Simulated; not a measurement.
# Mg_i (void) (+1) in a 128-atom cell of C (Fd-3m), part 2 of 2

Wanted: the geometry of Mg_i (void) at charge +1 in C (Fd-3m), and the states that it brings. We take a cell of 128 host atoms with 1 Mg put in.

Plane-wave PAW DFT, PBEsol; relaxation and single points of a defect supercell at fixed charge in a uniform background.

So far: The structure; Relaxing the atoms, PBEsol.

## 2. Relaxing the atoms, PBEsol (continued)

Level of this step: plane-wave PAW DFT, PBEsol; relaxation of all atoms of a defect supercell at fixed charge in a uniform background; PAW set soft_1.

Step by step:

```tsv
step	energy less that of the first step (eV)	largest force component (eV/Å)
1	0.0000	10.5373
2	-10.5747	6.4539
3	-15.0483	1.4244
4	-14.9665	2.2326
5	-15.3355	0.6114
6	-15.4064	1.2308
7	-15.5337	0.3750
8	-15.5503	0.2491
9	-15.5521	0.0994
10	-15.5536	0.0365
11	-15.5538	0.0245
12	-15.5511	0.2285
13	-15.5539	0.0050
```

Relaxation steps 4, 12 were tried and not accepted.

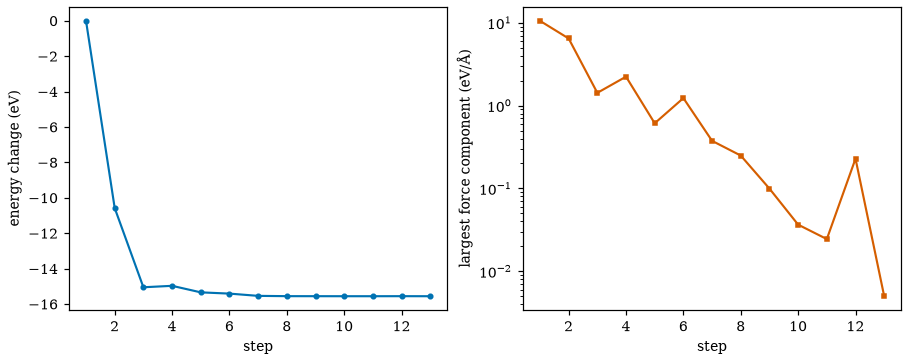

Energy and largest force along the relaxation.

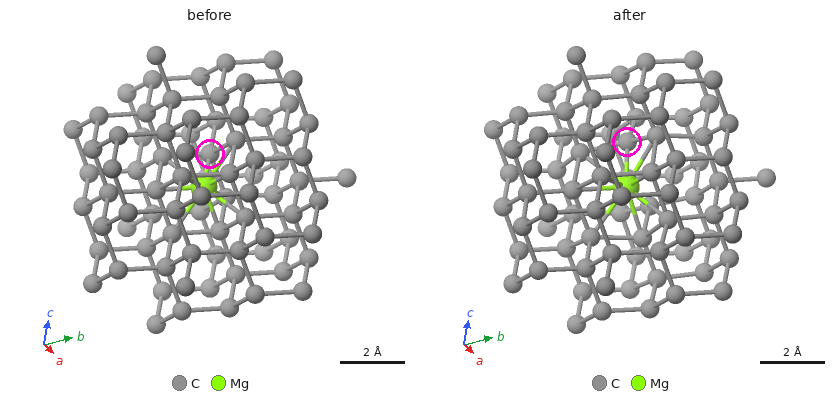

Before and after: the atoms that start within 5 Å of the centre. C31, which moves most, is ringed if it is among them.

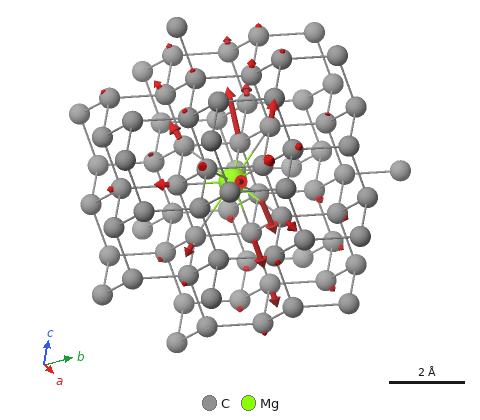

Displacements in the relaxation from the typed sites near the centre, exaggerated; the longest in the cell stands for 0.39 Å.

The atoms that moved most (Å, from the sites as typed, ahead of the random displacement):

```tsv
atom	dx	dy	dz	length
C31	0.263	0.096	-0.269	0.388
C30	-0.166	-0.216	0.166	0.319
C61	-0.148	-0.155	0.143	0.257
Mg129	0.023	-0.176	-0.022	0.179
C24	0.065	0.026	-0.146	0.162
C32	0.144	0.028	-0.061	0.159
C63	0.075	0.088	0.064	0.132
C60	-0.082	-0.060	0.084	0.132
```

The largest force component ends at 0.0050 eV/Å, within the tolerance of 0.02 eV/Å. The energy fell by 15.55 eV, counted from the randomly displaced start.

Neighbours of Mg129 at the end:

```tsv
atom	distance (Å)
C31	1.715
C61	1.727
C55	1.775
C63	1.778
C30	1.836
C32	1.909
C24	1.912
C62	1.923
C54	1.924
```

Among the bonds that opened: C30–C31 1.54 to 2.22 Å.

## 3. Single point

Defect states can disperse in a cell of this size, so the energy is taken again at a 2×2×2 shifted mesh, on the relaxed structure. This run also reports how far each state near the gap is spread, and the spin density at the nuclei.

The sampling is now a 2×2×2 shifted mesh.

File qp1_M1.point/input.yaml:

```yaml
crystal:
  checkpoint: "../qp1_M1.relax.run"
  host: checkpoint
total_charge: 1
basis:
  ecutwfc: 420
  xc_grid: 2
hamiltonian:
  xc: pbesol
  pseudopotentials: { kind: paw, paw: { folder: soft_1 }, xc_functional: pbe }
kpoints:
  mp_grid: { grid: [2, 2, 2], shift: [0.5, 0.5, 0.5] }
magnetization:
  spin_polarized: true
  initial_magnetization: 1
  spin_locking: { lock_magnetization: hard }
scf:
  occupations: { method: fermi_dirac, width: 0.01 }
  max_iter: 100
output:
  forces: true
  eigenvalues: true
  charged_corrections:
    epsilon: 5.87
    static_epsilon: 5.87
    defect_position: [0.1875, 0.6875, 0.6875]
  eigenstates: { localisation: true }
  populations: true
  efg: {}
checkpoint:
  read: "../qp1_M1.relax.run"
  write: "../qp1_M1.point.run"
  compress: false
  write_wavefunctions: false
  write_every: 100000
```

Started as:

```console
$ dft run input.yaml --threads 4 --pin off --max-ram 7536MiB --backend cpu --events-out ev --progress --plain --runs-dir out
```

Numbers of over 12 decimals in the logs are rounded to 6 here.

The program printed:

```text
[...]
crystal.checkpoint: the structure is that of <dir>, a `relax` run, at its step 13: its result, under pbesol at a charge of 1 e; 129 atoms read, 0 with a starting moment; crystal.structure_sha256 for this input is
[...]
Crystal: 129 atoms, lattice volume = 718.100 Å³
Basis set: ecut = 420 eV, 14163 PW (Γ), exchange–correlation on 144×144×144 points (8 copies of the dense FFT grid, shifted against one another)
Bands: 390, of which v1, the nominal top of the filled ones, is band 261 counted from 1 (260 counted from 0)
Symmetry: 1 space group operations
[...]
k-points: 4 of 8 (time reversal used)
[...]
Stability of the state it starts from, as read at its close in the collinear treatment: not read negative (Ritz values of 1 − χ₀K, real part plus size of imaginary part, from 0.97 to 1.5, by its mixing steps under no symmetry); [...]
Starting moments: Σ|m| = 1 μB on 129 of 129 sites; this step starts from the density that it was given
[...]
iter 1 solved again at ethr=4.97e-6 eV; its pass at ethr=3.10e-3 eV (dr2=2.59e-2 eV) is discarded
[...]
SCF iter   6: F=-33484.017957 eV  HF=-33484.017957 eV  |F-HF|=2.03e-9  |Δ(HF+E_count)|=   5.08e-8  Δρ=1.06e-6 (↑8.85e-7 ↓1.06e-6)  dr2=1.87e-8  dr2_m=4.27e-10  M=1.000 μB ∫|m|=1.106 μB  ethr=1.92e-11  ⟨swp⟩=9.9  Hψ=11347  notcnv=0
SCF 1 converged in 6 iterations: F = -33484.017957 eV  dr2 = 1.87e-8
[...]
SCF converged after 6 iterations
[...]
Magnetization: 1.0000 μB (261.0000 up, 260.0000 down)
Absolute magnetization: 1.1037 μB (∫|ρ↑−ρ↓|, with the PAW one-centre terms)
[...]
Per-site moments (μB) at R_I (Å): [(0.000121144, 0.632941), (-0.000122992, 0.630728), (0.000499932, 0.630728), [... 126 left out ...]
Free energy (F): -33484.017957 eV
[...]
Internal energy: -33484.017957 eV  (E = F + TS)
E sigma→0 (E₀):  -33484.017957 eV
Fermi energy:    16.283677 (↑ 16.843697, ↓ 15.140907) eV
[...]
--- Forces (eV/Å), atoms counted from 1 ---
  atom   1  C      0.02873459     0.03376496     0.04117170
  atom   2  C     -0.03539907    -0.03089972    -0.04549836
  [... 21 atoms left out ...]
  atom  24  C     -0.05125489    -0.05485072     0.02195080
  [... 6 atoms left out ...]
  atom  31  C      0.16614558     0.13448249    -0.00422069
  atom  32  C      0.01666926    -0.06086619    -0.10290028
  [... 21 atoms left out ...]
  atom  54  C     -0.05489127     0.02153230     0.02023392
  atom  55  C     -0.03818036     0.11134053    -0.05636098
  atom  56  C     -0.03127150    -0.01076602    -0.03947715
  [... 4 atoms left out ...]
  atom  61  C      0.03961828     0.00065562     0.05772833
  atom  62  C     -0.07324480    -0.05580179     0.01717303
  atom  63  C     -0.01206496     0.01684434    -0.01106623
  [... 65 atoms left out ...]
  atom 129  Mg     0.05422976    -0.03108511     0.01390608
  max |Σ_I F_I| component: 5.76e-5 eV/Å
--- PAW observables at the nuclei: V_zz in 10²¹ V/m², potentials from the cell's mean, atoms counted from 1 ---
  [... 46 lines on atoms farther from the defect left out ...]
  atom  24  C  V_zz =    +2.039435   η = 0.4758   by run symmetry: allowed
            electrostatic potential = -418.925827 V   contact ρ = 860.382941 e/Å³   contact ρ_s (e/Å³): all electrons -0.010177, valence -0.014434
  [... 12 lines on atoms farther from the defect left out ...]
  atom  31  C  V_zz =    -4.069144   η = 0.6211   by run symmetry: allowed
[...]
atom  32  C  V_zz =    +2.046042   η = 0.4774   by run symmetry: allowed
[...]
atom  54  C  V_zz =    +2.234680   η = 0.4588   by run symmetry: allowed
[...]
atom  55  C  V_zz =    -1.921816   η = 0.4265   by run symmetry: allowed
[...]
atom  56  C  V_zz =    +1.516767   η = 0.7400   by run symmetry: allowed
[...]
atom  61  C  V_zz =    -2.425560   η = 0.6905   by run symmetry: allowed
[...]
atom  62  C  V_zz =    +2.256465   η = 0.4553   by run symmetry: allowed
[...]
atom  63  C  V_zz =    -1.909920   η = 0.4307   by run symmetry: allowed
[...]
atom 129  Mg V_zz =    +2.222774   η = 0.7354   by run symmetry: allowed
[...]
--- Charged-cell corrections in eV (Makov–Payne, q = +1.000 e, ε = 5.870) ---
[...]
E_corr1          = +0.395605  (monopole, q²α_M/2εL)
[...]
--- Band table (eV; the first three rows and the last of 8) ---
[...]
[... further k-points left out ...]
--- Löwdin populations: 129 sites ---
  site symbol       q [e]    m [muB]
     0      C      3.9840     0.0002
     1      C      3.9802    -0.0001
  [... 21 atoms left out ...]
    23      C      4.0607    -0.0054
  [... 6 atoms left out ...]
    30      C      4.2709     0.4025
    31      C      4.0629    -0.0058
  [... 21 atoms left out ...]
    53      C      4.0784     0.0110
    54      C      4.1108     0.0129
    55      C      4.0447     0.0014
  [... 4 atoms left out ...]
    60      C      4.0877     0.0032
    61      C      4.0801     0.0116
    62      C      4.1081     0.0119
  [... 65 atoms left out ...]
   128     Mg      8.2391    -0.0022
  spilling = 0.003378 (of n_electrons = 521.000000)
```

The job ended after 3.7 min (4 threads of Arm Neoverse V2, shared host; peak memory 5.6 GiB; 14 min of CPU time).

Under PBEsol at a 2×2×2 shifted mesh the largest force component on this structure is 0.17 eV/Å, so it isn't at rest in these settings.

States next to the filling edge at the first k-point, on the run's own zero (eigenstates.tsv). The participation number counts the atoms that a state is spread over, of 129; bands count from 0.

```tsv
spin	band	energy (eV)	occupation	participation	largest share on	share
down	254	12.394	1.00	109.3	C78	0.02
down	255	12.479	1.00	123.0	C108	0.01
down	256	12.906	1.00	93.6	C30	0.04
down	257	13.106	1.00	81.1	C30	0.06
down	258	13.496	1.00	124.4	C3	0.01
down	259	13.822	1.00	37.1	C30	0.10
down	260	16.460	0.00	8.1	C31	0.25
down	261	17.599	0.00	31.2	C61	0.10
down	262	17.856	0.00	51.1	C62	0.06
down	263	17.912	0.00	49.6	C55	0.06
down	264	18.115	0.00	76.4	C56	0.04
up	255	12.473	1.00	122.6	C108	0.01
up	256	12.784	1.00	57.3	C30	0.07
up	257	13.031	1.00	115.6	C30	0.02
up	258	13.490	1.00	124.1	C3	0.01
up	259	13.673	1.00	78.3	C31	0.05
up	260	15.750	1.00	6.4	C31	0.28
up	261	17.580	0.00	30.9	C61	0.10
up	262	17.840	0.00	50.4	C62	0.06
up	263	17.894	0.00	48.6	C55	0.06
up	264	18.087	0.00	70.3	C56	0.05
up	265	18.216	0.00	104.6	C62	0.02
```

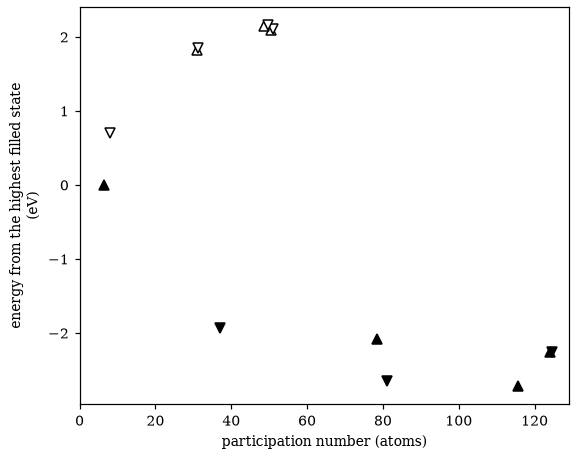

States next to the filling edge at the first k-point: energy against spread. Filled marks are occupied, open marks empty; triangles up and down are the spins.

Under PBEsol at the first k-point of a 2×2×2 shifted mesh, the highest filled state is spin up, spread over 6 of 129 atoms, and the lowest empty one, 0.71 eV above it, is spin down, spread over 8 of 129 atoms.

Löwdin populations of the atoms near the centre, and their excess over far atoms of the same element, which can also hold differences between inequivalent host sites (the log counts sites from 0):

```tsv
atom	distance from the centre (Å)	electrons	excess
Mg129	0.18	8.239	-
C55	1.67	4.111	0.129
C63	1.67	4.108	0.126
C61	1.80	4.088	0.106
C31	1.81	4.271	0.289
C56	1.85	4.045	0.063
C54	1.89	4.078	0.097
C62	1.89	4.080	0.098
```

The largest moments in the atoms' spheres: C31 0.18, C30 0.17, C121 0.01, Mg129 0.01, C4 0.01, C28 0.01 μB.

Contact couplings A = (2/3) μ0 ge μB gN μN ρs / (2S h), for each element's most abundant magnetic isotope:

```tsv
atom	isotope	distance from the centre (Å)	contact spin density (e/Å³)	A (MHz)
C30	13C	2.01	0.688	114.6
C31	13C	1.81	0.607	101.1
C121	13C	3.94	0.152	25.3
C4	13C	4.01	0.0868	14.5
C28	13C	4.01	0.0820	13.7
C91	13C	3.91	0.0769	12.8
C62	13C	1.89	0.0761	12.7
C54	13C	1.89	0.0735	12.2
C55	13C	1.67	0.0666	11.1
C10	13C	4.00	0.0649	10.8
```

From the caveats of place-levels on the PBEsol run of this state at a 2×2×2 shifted mesh, each cut to its opening words:

- charge +1 (1 μB): it parts from the run at its places by a charge that spreads by about 1.8 Å along one vector (1.4 Å or more is wide), by its potential at epsilon 5.87, taken [...]

## 4. What came out

* charge: +1
* total moment: 1.00 μB, locked in the input
* energy gained in the first finished relaxation of this state as set up: 15.55 eV, from the start as set up
* largest displacement from the places given at the start: 0.39 Å
* neighbours of Mg129: C 1.71, C 1.73, C 1.78, C 1.78, C 1.84, C 1.91, C 1.91, C 1.92, C 1.92 Å
* correction by place-levels, image charge and alignment (PBEsol): 0.58 eV
* highest filled state at the first k-point: spin up, spread over 6 of 129 atoms
* lowest empty state at the first k-point: 0.71 eV above it, spin down, spread over 8 of 129 atoms

**Reading.** At charge +1 the cell relaxes by 15.55 eV from its start (a figure that depends in part on that start) in its first finished relaxation; after the last one (PBEsol) atoms stand up to 0.39 Å from the places given at the start; at the first k-point the highest filled state is spread over 6 of 129 atoms and the lowest empty one lies 0.71 eV above it. place-levels (PBEsol) holds charge +1 at 1 μB, and puts (+2/+1) at 1.76 eV and (+1/0) at 2.50 eV above the valence top, with a gap of 4.02 eV. The energy fell by 15.554 eV from the randomly displaced start; against the sites as typed, C31 ends farthest off, by 0.39 Å. Against a neutral run at the same places, place-levels reads the difference in charge as wide (1.75 Å where it is widest against the cell, wide from 1.42 Å); the carrier so read can be that of either run. Limits: PBEsol makes the gap too small and tends to spread out bound carriers; force components of up to 0.17 eV/Å remain in a run at the final settings.

[Logs are printed without paths, hosts, clocks, repeated set-up lines and the standing remarks that a program may print on its own settings, such as how far it seeks lower states.]

[Hosts, paths, dates, database ids (printed as entryN), source tags and the programs' standing remarks are cut or masked in the printed files.]

[A defect's name tells the site on which it was built; relaxed atoms can leave that site.]

[For some hosts the program warned that the k-mesh of the response run may be too coarse for force constants and the static dielectric constant; such warnings are not shown here.]
